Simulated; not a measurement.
# How Si expands on heating

Si in the cubic space group Fd3̄m; a = 5.422 Å. Computed with PBE+D3(BJ) phonons from the program in the quasi-harmonic approximation.

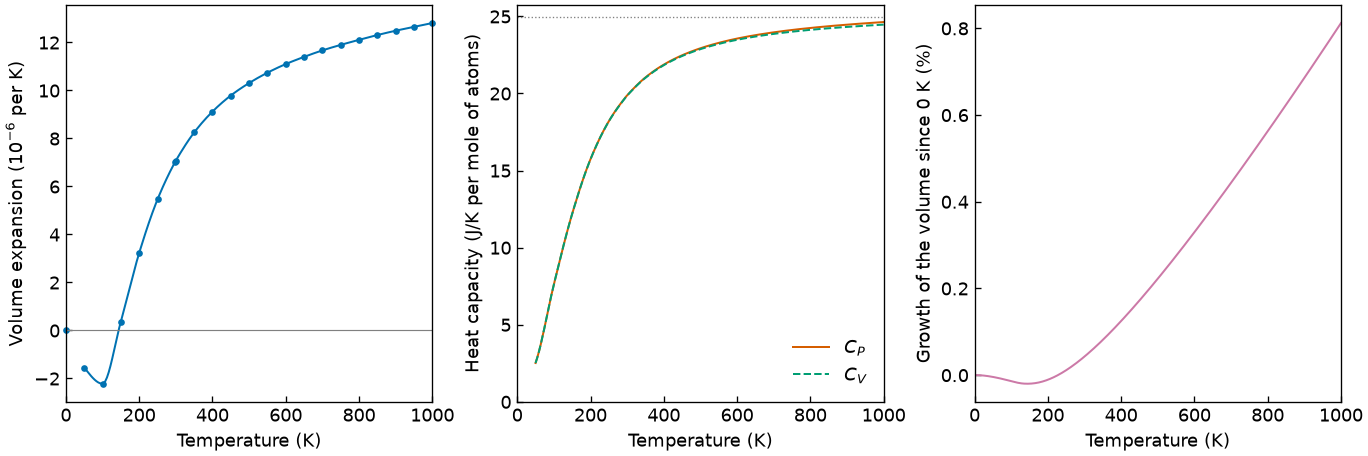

At 300 K the volume grows by 7.1 × 10⁻⁶ per kelvin, which is 2.4 × 10⁻⁶ for a length. Below about 140 K the coefficient is negative: there the crystal contracts as it warms. At 1000 K the heat capacity at constant pressure exceeds that at constant volume by 0.2 J/K per mole of atoms. From 0 to 1000 K the volume grows by 0.81 % in all. The quasi-harmonic approximation behind this lets the phonons depend on the volume and on nothing else, which fails near melting.

The crystal structure behind this run, an ordinary form of Si, was measured under non-ambient conditions.

Cost of the run (DFPT phonons and thermal expansion, PBE+D3(BJ), Si, 2 atoms, k-mesh 12×12×12, cutoff 487.2 eV, q-mesh 4×4×4): 3.5 min of wall time on 4 threads of Intel Xeon 6975P-C (Granite Rapids), shared host.
